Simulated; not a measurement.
# Si3H7Cl: geometry relaxation (part 1 of 2)

System: Si3H7Cl.
Method: RKS PBE0-D4/def2-TZVP.

Figures and captions count atoms from 1; the log counts them from 0 in places.

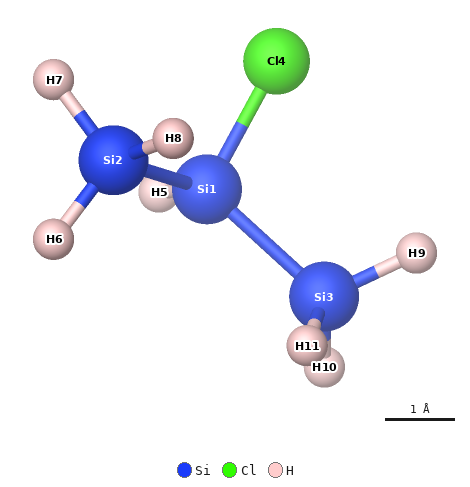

*The input geometry (ball-and-stick view, seen at a tilt; atoms are numbered from 1 in the order of the input).*

Bond lengths as drawn: Cl–Si 2.13 Å, H–Si 1.48 to 1.49 Å and Si–Si 2.33 to 2.34 Å.

Input
```yaml
crystal:
  periodic: [false, false, false]
  atoms:
    - {symbol: Si, position_ang: [-0.634508, -0.217325, 0.865791]}
    - {symbol: Si, position_ang: [-2.558223, 1.033917, 1.300176]}
    - {symbol: Si, position_ang: [-0.734942, -1.629495, -0.989624]}
    - {symbol: Cl, position_ang: [-0.670184, -1.535552, 2.534014]}
    - {symbol: H, position_ang: [0.649784, 0.487808, 1.097664]}
    - {symbol: H, position_ang: [-2.821781, 2.088700, 0.280064]}
    - {symbol: H, position_ang: [-2.440412, 1.692437, 2.629137]}
    - {symbol: H, position_ang: [-3.726284, 0.113510, 1.327621]}
    - {symbol: H, position_ang: [-0.828008, -3.062546, -0.606745]}
    - {symbol: H, position_ang: [0.453241, -1.446441, -1.869563]}
    - {symbol: H, position_ang: [-1.939207, -1.273717, -1.794004]}
basis:
  gaussian: {orbitals: def2-TZVP}
hamiltonian: {xc: pbe0, dispersion: d4}
relax: {f_tol: 0.005, max_steps: 200}
```

Launch command:
```bash
dft run in.yaml --threads 4 --pin off --events-out ev --progress --plain --max-ram 46080MiB --backend cuda --devices 0, --max-vram 37GiB
```

The program's output
```
Functional definition: PBE0
  name "PBE0"
  cite "Adamo & Barone, J. Chem. Phys. 110, 6158 (1999) doi:10.1063/1.478522"
  cite "Perdew, Burke & Ernzerhof, Phys. Rev. Lett. 77, 3865 (1996) doi:10.1103/PhysRevLett.77.3865"
  parent pbe
  parameter a = 0.25
  parameter kappa = 0.804
  parameter beta = 0.06672455060314922
  exchange = (1 - a)*pbe_x(kappa = kappa, mu = beta*pi^2/3) + a*exact_x
  correlation = pbe_c(beta = beta)
1380 factors; their error is unknown
mean field evaluation 1: about -36256.6926 eV, gradient 1.4e1 eV
mean field evaluation 2: about -36257.1519 eV, gradient 9.0e0 eV
mean field evaluation 4: about -36257.3302 eV, gradient 7.2e-1 eV
mean field evaluation 8: about -36257.4682 eV, gradient 1.5e-1 eV
mean field -36257.46824044 eV, -1332.4373816416 hartree, gradient 5.3e-5 eV, S^2 0.000000; 0 other end points of the search recorded, 0 dependent functions left out
the calculation of the forces begins
reference -36257.46828113 eV, -1332.4373831368 hartree; 33, 33 occupied and 157, 157 virtual orbitals, 1380 factors
relax step   1: F+E_penalty+E_count = -36257.72906403 eV  Δ(F+E_penalty+E_count) = +0.000e0 eV  max|allowed force component| = 1.070e0 eV/Å  Δτ_max = 0.0000 Å  (24 SCF iters, accepted)
these checks for a lower state are left out or cut short: starts, cluster_reference, orbital_swaps, neighbouring_geometries, increment
1380 factors; their error is unknown
mean field evaluation 16: about -36257.2979 eV, gradient 6.0e0 eV
mean field -36257.51046150 eV, -1332.4389332368 hartree, gradient 1.7e-5 eV, S^2 0.000000; 0 other end points of the search recorded, 0 dependent functions left out
[... from here on the field's lines of each further geometry are left out, up to the last ...]
relax step   2: F+E_penalty+E_count = -36257.77070202 eV  Δ(F+E_penalty+E_count) = -4.164e-2 eV  max|allowed force component| = 4.305e-1 eV/Å  Δτ_max = 0.1406 Å  (27 SCF iters, accepted)
relax step   3: F+E_penalty+E_count = -36257.80817258 eV  Δ(F+E_penalty+E_count) = -3.747e-2 eV  max|allowed force component| = 2.769e-1 eV/Å  Δτ_max = 0.0846 Å  (26 SCF iters, accepted)
relax step   4: F+E_penalty+E_count = -36257.81634903 eV  Δ(F+E_penalty+E_count) = -8.176e-3 eV  max|allowed force component| = 4.408e-2 eV/Å  Δτ_max = 0.0445 Å  (25 SCF iters, accepted)
relax step   5: F+E_penalty+E_count = -36257.82423703 eV  Δ(F+E_penalty+E_count) = -7.888e-3 eV  max|allowed force component| = 9.696e-2 eV/Å  Δτ_max = 0.1326 Å  (27 SCF iters, accepted)
relax step   6: F+E_penalty+E_count = -36257.82947180 eV  Δ(F+E_penalty+E_count) = -5.235e-3 eV  max|allowed force component| = 2.401e-2 eV/Å  Δτ_max = 0.1061 Å  (26 SCF iters, accepted)
relax step   7: F+E_penalty+E_count = -36257.83398663 eV  Δ(F+E_penalty+E_count) = -4.515e-3 eV  max|allowed force component| = 1.803e-2 eV/Å  Δτ_max = 0.1262 Å  (26 SCF iters, accepted)
relax step   8: F+E_penalty+E_count = -36257.83553301 eV  Δ(F+E_penalty+E_count) = -1.546e-3 eV  max|allowed force component| = 9.072e-2 eV/Å  Δτ_max = 0.0718 Å  (25 SCF iters, accepted)
relax step   9: F+E_penalty+E_count = -36257.83766448 eV  Δ(F+E_penalty+E_count) = -2.131e-3 eV  max|allowed force component| = 1.029e-1 eV/Å  Δτ_max = 0.0488 Å  (24 SCF iters, accepted)
relax step  10: F+E_penalty+E_count = -36257.84105638 eV  Δ(F+E_penalty+E_count) = -3.392e-3 eV  max|allowed force component| = 2.882e-1 eV/Å  Δτ_max = 0.1910 Å  (26 SCF iters, accepted)
relax step  11: F+E_penalty+E_count = -36257.84819777 eV  Δ(F+E_penalty+E_count) = -7.141e-3 eV  max|allowed force component| = 1.682e-1 eV/Å  Δτ_max = 0.0391 Å  (26 SCF iters, accepted)
relax step  12: F+E_penalty+E_count = -36257.85959784 eV  Δ(F+E_penalty+E_count) = -1.140e-2 eV  max|allowed force component| = 1.412e-2 eV/Å  Δτ_max = 0.1467 Å  (27 SCF iters, accepted)
relax step  13: F+E_penalty+E_count = -36257.86309539 eV  Δ(F+E_penalty+E_count) = -3.498e-3 eV  max|allowed force component| = 2.245e-1 eV/Å  Δτ_max = 0.1951 Å  (27 SCF iters, accepted)
relax step  14: F+E_penalty+E_count = -36257.86620719 eV  Δ(F+E_penalty+E_count) = -3.112e-3 eV  max|allowed force component| = 1.265e-1 eV/Å  Δτ_max = 0.0455 Å  (25 SCF iters, accepted)
relax step  15: F+E_penalty+E_count = -36257.87007636 eV  Δ(F+E_penalty+E_count) = -3.869e-3 eV  max|allowed force component| = 8.306e-3 eV/Å  Δτ_max = 0.0582 Å  (24 SCF iters, accepted)
relax step  16: F+E_penalty+E_count = -36257.87081389 eV  Δ(F+E_penalty+E_count) = -7.375e-4 eV  max|allowed force component| = 3.741e-3 eV/Å  Δτ_max = 0.0415 Å  (24 SCF iters, accepted)
relax step  17: F+E_penalty+E_count = -36257.87092015 eV  Δ(F+E_penalty+E_count) = -1.063e-4 eV  max|allowed force component| = 8.190e-2 eV/Å  Δτ_max = 0.1275 Å  (25 SCF iters, accepted)
relax step  18: F+E_penalty+E_count = -36257.87159405 eV  Δ(F+E_penalty+E_count) = -6.739e-4 eV  max|allowed force component| = 2.486e-2 eV/Å  Δτ_max = 0.0376 Å  (24 SCF iters, accepted)
relax step  19: F+E_penalty+E_count = -36257.87165959 eV  Δ(F+E_penalty+E_count) = -6.554e-5 eV  max|allowed force component| = 8.696e-3 eV/Å  Δτ_max = 0.0059 Å  (23 SCF iters, accepted)
relax step  20: F+E_penalty+E_count = -36257.87170413 eV  Δ(F+E_penalty+E_count) = -4.454e-5 eV  max|allowed force component| = 7.452e-4 eV/Å  Δτ_max = 0.0083 Å  (22 SCF iters, accepted)
relax step  21: F+E_penalty+E_count = -36257.87172930 eV  Δ(F+E_penalty+E_count) = -2.516e-5 eV  max|allowed force component| = 4.142e-3 eV/Å  Δτ_max = 0.0145 Å  (25 SCF iters, accepted)
relax step  22: F+E_penalty+E_count = -36257.87173083 eV  Δ(F+E_penalty+E_count) = -1.530e-6 eV  max|allowed force component| = 5.404e-3 eV/Å  Δτ_max = 0.0090 Å  (22 SCF iters, accepted)
the calculation of the forces begins
reference -36257.61183198 eV, -1332.4426585331 hartree; 33, 33 occupied and 157, 157 virtual orbitals, 1380 factors
relax step  23: F+E_penalty+E_count = -36257.87173591 eV  Δ(F+E_penalty+E_count) = -5.089e-6 eV  max|allowed force component| = 1.766e-3 eV/Å  Δτ_max = 0.0016 Å  (19 SCF iters, accepted)
1380 factors; their error is unknown
mean field evaluation 160: about -36257.6118 eV, gradient 7.6e-5 eV
```

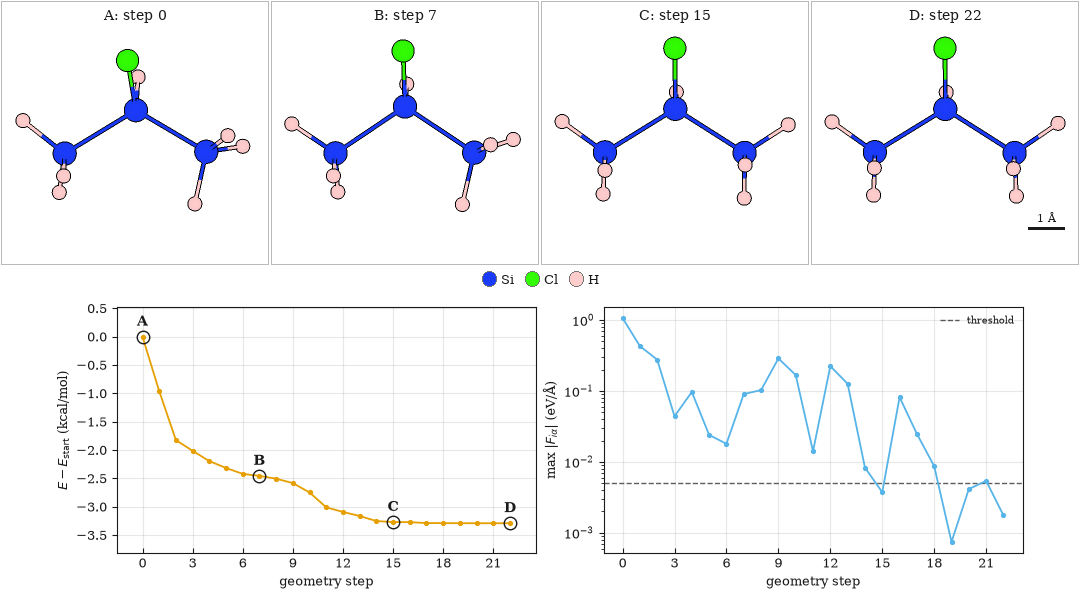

*Frames of the relaxation (ball-and-stick view, seen on its broad side) above the curves, on which the letters mark them (the first geometry is step 0 here and step 1 in the log).*

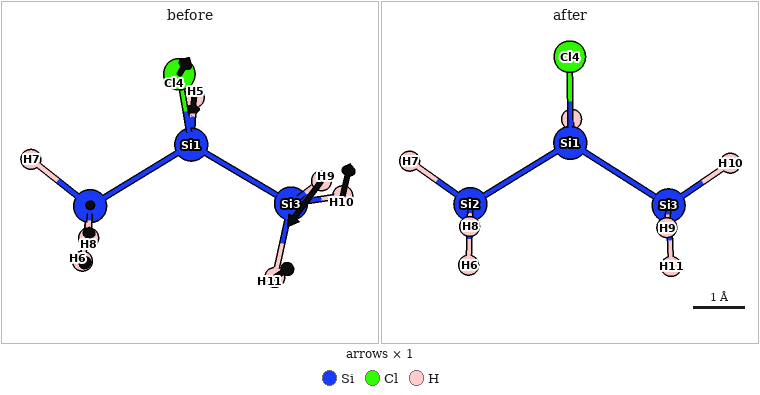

*Before (left) and after (right) the relaxation, at one scale (ball-and-stick view, seen on its broad side). The black arrows give the displacements, at true length.*

Over 22 geometry steps the energy falls by 3.29 kcal/mol. The largest force component goes from 1.1 to 0.0018 eV/Å. The atom that moves furthest after the best rigid fit is H9 (1.15 Å). Largest moves by element: H 1.15 Å, Cl 0.57 Å, Si 0.20 Å. Distances before and after: Si1–Cl4 2.126 → 2.075 Å, Si1–Si3 2.334 → 2.339 Å, Si1–H5 1.483 → 1.488 Å. Among the angles that change: Si2–Si1–Cl4 99.9° → 108.2°, Si3–Si1–H5 116.7° → 110.2°, Cl4–Si1–H5 100.8° → 107.2°. (Atoms are counted from 1 in the order of the input.)

```
mean field -36257.61179153 eV, -1332.4426570467 hartree, gradient 5.3e-5 eV, S^2 0.000000; 1 other end points of the search recorded, 0 dependent functions left out
the calculation of the forces begins
reference -36257.61183198 eV, -1332.4426585331 hartree; 33, 33 occupied and 157, 157 virtual orbitals, 1380 factors
Total energy: -36257.87177636 eV, -1332.4522113131 hartree
Atom 0 at    -0.616929    -0.197930     0.895436 Å, force     0.000566    -0.001766     0.001697 eV/Å
Atom 1 at    -2.641899     0.860395     1.396455 Å, force    -0.000194     0.001044    -0.001011 eV/Å
Atom 2 at    -0.754096    -1.556862    -1.003514 Å, force    -0.000551     0.000190    -0.000328 eV/Å
Atom 3 at    -0.093470    -1.391674     2.509666 Å, force     0.000055     0.000444    -0.000653 eV/Å
Atom 4 at     0.463102     0.812370     0.726866 Å, force    -0.000311     0.000368     0.000517 eV/Å
Atom 5 at    -3.018189     1.754482     0.267581 Å, force    -0.000329    -0.000109     0.000132 eV/Å
Atom 6 at    -2.512862     1.664977     2.639391 Å, force     0.000183    -0.000116    -0.000379 eV/Å
Atom 7 at    -3.702698    -0.164606     1.578425 Å, force     0.000774    -0.000222    -0.000018 eV/Å
Atom 8 at    -1.823821    -2.570110    -0.808528 Å, force     0.000191    -0.000020    -0.000015 eV/Å
Atom 9 at     0.541332    -2.244751    -1.243447 Å, force    -0.000257     0.000264     0.000001 eV/Å
Atom 10 at    -1.090994    -0.714993    -2.183800 Å, force    -0.000127    -0.000077     0.000056 eV/Å
Dipole moment:    -0.092202     0.140747    -0.214259 e Å
```

Trajectory as extended XYZ (Å, eV, eV/Å), 19 of the 23 frames kept, from step=1 to step=23
```
11
Properties=species:S:1:pos:R:3:forces:R:3 step=1 energy=-36257.72906
Si   -0.6345   -0.2173    0.8658   -0.0521  -0.6425   1.0702
Si   -2.5582    1.0339    1.3002   -0.1453   0.2869  -0.0834
Si   -0.7349   -1.6295   -0.9896    0.0118   0.0143  -0.5040
Cl   -0.6702   -1.5356    2.5340   -0.0237   0.2180  -0.3440
H     0.6498    0.4878    1.0977   -0.0081   0.1865  -0.3064
H    -2.8218    2.0887    0.2801    0.0496  -0.0452  -0.0123
H    -2.4404    1.6924    2.6291    0.0691  -0.0493  -0.0188
H    -3.7263    0.1135    1.3276    0.0769  -0.0606  -0.0297
H    -0.8280   -3.0625   -0.6067    0.0053   0.0903   0.1355
H     0.4532   -1.4464   -1.8696    0.0000   0.0135   0.0481
H    -1.9392   -1.2737   -1.7940    0.0165  -0.0120   0.0447
11
Properties=species:S:1:pos:R:3:forces:R:3 step=2 energy=-36257.77070
Si   -0.6643   -0.3093    0.9679    0.1860   0.1480   0.0188
Si   -2.5514    1.0435    1.2805    0.0470  -0.1914   0.1233
Si   -0.7407   -1.5852   -1.0106   -0.0576  -0.1193   0.1866
Cl   -0.6851   -1.6202    2.6147    0.0949   0.3614  -0.4305
H     0.5941    0.5187    0.9801   -0.2012  -0.2482   0.1617
H    -2.7951    2.0803    0.2387    0.1073  -0.0801  -0.0033
H    -2.3994    1.6873    2.6122   -0.0994   0.0433  -0.0163
H    -3.6851    0.0807    1.2997   -0.0883   0.1052   0.0289
H    -0.8234   -2.9918   -0.5335   -0.0030  -0.0365  -0.1633
H     0.4580   -1.4033   -1.8744   -0.0204   0.0233   0.0662
H    -1.9581   -1.2494   -1.8008    0.0347  -0.0056   0.0280
11
Properties=species:S:1:pos:R:3:forces:R:3 step=3 energy=-36257.80817
Si   -0.6573   -0.2828    0.9433    0.0477   0.2224  -0.2097
Si   -2.5579    1.0359    1.2981    0.0250  -0.0328  -0.0140
Si   -0.7421   -1.6058   -1.0015   -0.0284   0.0173   0.0236
Cl   -0.6618   -1.5698    2.5509    0.0611  -0.2159   0.2769
H     0.6081    0.5083    1.0155   -0.1017  -0.0414  -0.0261
H    -2.7725    2.0668    0.2464    0.0336  -0.0210  -0.0031
H    -2.4300    1.6927    2.6257   -0.0291   0.0201  -0.0119
H    -3.7165    0.1029    1.3157   -0.0196   0.0405   0.0008
H    -0.8290   -3.0261   -0.5705    0.0032   0.0103  -0.0421
H     0.4611   -1.4118   -1.8543   -0.0058   0.0074   0.0136
H    -1.9526   -1.2590   -1.7949    0.0140  -0.0069  -0.0081
11
Properties=species:S:1:pos:R:3:forces:R:3 step=5 energy=-36257.82424
Si   -0.6647   -0.3140    0.9773   -0.0970  -0.0822   0.0685
Si   -2.5595    1.0038    1.3131   -0.0434   0.0280  -0.0168
Si   -0.7661   -1.5993   -0.9933    0.0136  -0.0219   0.0179
Cl   -0.5423   -1.5776    2.6196    0.0466  -0.0423  -0.0237
H     0.5572    0.5251    0.9860    0.0872   0.0520  -0.0122
H    -2.6582    1.9856    0.2007   -0.0377   0.0360  -0.0129
H    -2.4828    1.7261    2.6108    0.0244  -0.0043  -0.0209
H    -3.7672    0.1364    1.3115    0.0060   0.0013  -0.0173
H    -0.8624   -3.0387   -0.6381   -0.0039   0.0066   0.0087
H     0.4534   -1.3752   -1.8139    0.0018   0.0035  -0.0061
H    -1.9581   -1.2208   -1.7993    0.0023   0.0232   0.0148
11
Properties=species:S:1:pos:R:3:forces:R:3 step=6 energy=-36257.82947
Si   -0.6578   -0.3198    0.9936   -0.0053   0.0228   0.0121
Si   -2.5732    0.9879    1.3079    0.0057  -0.0105  -0.0001
Si   -0.7652   -1.5858   -0.9813    0.0078   0.0084  -0.0142
Cl   -0.4601   -1.6198    2.5971   -0.0007   0.0100   0.0138
H     0.5509    0.5482    0.9883   -0.0010   0.0056   0.0007
H    -2.6911    1.9388    0.1679    0.0002  -0.0119   0.0029
H    -2.4873    1.7559    2.5770    0.0002  -0.0017   0.0100
H    -3.7761    0.1143    1.3387    0.0104   0.0033  -0.0049
H    -0.9572   -3.0151   -0.6298   -0.0096  -0.0199  -0.0068
H     0.4793   -1.4281   -1.7786    0.0163  -0.0118   0.0048
H    -1.9128   -1.1251   -1.8063   -0.0240   0.0057  -0.0182
```

Time and hardware: the PBE0-D4/def2-TZVP relaxation behind this (11 atoms in its input) took 28 s of wall time on one NVIDIA H100 GPU, with 4 threads of AMD EPYC 7R13. The host and GPU were shared, so the time is rough. The program was a development build.
